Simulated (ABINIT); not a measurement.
Two runs on Ag3SI (R3).

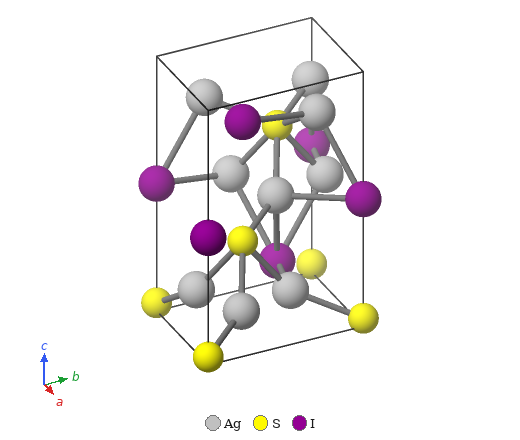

The structure (silver light grey, sulfur yellow, iodine purple). Bonds to atoms that aren't drawn are left out. Some periodic images of atoms are drawn too.

```xyz
5
Lattice="3.4417 1.9871 2.8101 -3.4417 1.9871 2.8101 0.0000 -3.9741 2.8101" Properties=species:S:1:pos:R:3 pbc="T T T"
Ag   -1.2373    2.7511    4.0382
Ag   -1.7639   -2.4471    4.0382
Ag    3.0012   -0.3040    4.0382
S     0.0000    0.0000    0.2689
I     0.0000    0.0000    4.2152
```

The cell and positions come from the Crystallography Open Database and are kept as given unless a step says otherwise. Spin-orbit coupling is left out unless a run names it.

The first (ABINIT, G0W0 on LDA, norm-conserving files, 2×2×2 mesh, 175 bands, screening to 130.6 eV, Godby-Needs plasmon pole) moved the gap on the mesh from 0.52 eV to 1.17 eV.

Question: What gap does the second give (ABINIT, evGW0 on LDA, norm-conserving files, 2×2×2 mesh, 175 bands, screening to 130.6 eV, Godby-Needs plasmon pole, carried to self-consistency)?

1.25 eV, that is +0.08 eV from the first. Updating the levels in G widens the gap a little.

The 2×2×2 mesh is coarse for this cell, which bears on the long-range parts of exchange and screening.

The RPA ε∞ on this mesh reaches over 25; with a narrow direct gap a coarse mesh can overstate it, and the correction is then too small.

Measured cost of this study's runs, whether or not they are used above (ABINIT, LDA, Ag3SI, 5 atoms, cutoff 39 Ha), all on 4 MPI ranks of Arm Neoverse V1, shared host:

| run | k-mesh | bands | screening cutoff | frequencies | runs | wall time |
| --- | --- | --- | --- | --- | --- | --- |
| SCF | 4×4×4 | – | – | – | 1 | 86 s |
| states at fixed density | 2×2×2 | 191 | – | – | 1 | 78 s |
| screening | 2×2×2 | 175 | 4.8 Ha | plasmon pole | 1 | 60 s |
| G0W0 self-energy | 2×2×2 | 175 | 4.8 Ha | plasmon pole | 1 | 21 s |
| evGW0 self-energy, one cycle | 2×2×2 | 175 | 4.8 Ha | plasmon pole | 4 | 4.5 min each |

Each time is that of one step. Some steps read the files of earlier runs, which need not all be listed here.

[Paths, hosts, dates, memory and timing lines, banners, echoed tables and standing remarks are left out of the program output.]

[Logs are printed without paths, hosts, clocks, repeated set-up lines and the standing remarks that a program may print on its own settings, such as how far it seeks lower states.]

[Runs of the session that timed out or met a known fault of the program may be left out.]

[Hosts, paths, dates, database ids (printed as entryN), source tags and the programs' standing remarks are cut or masked in the printed files.]

[G0W0 gaps are taken among the corrected bands and points alone; a level outside them can change the order at an edge.]

[Where the unnamed code stands beside ABINIT at settings called matched, ABINIT's density can come from a denser mesh and the files from another edition; pairs whose starting gaps differed by over 0.03 eV were left out, so agreement reads better than it is.]
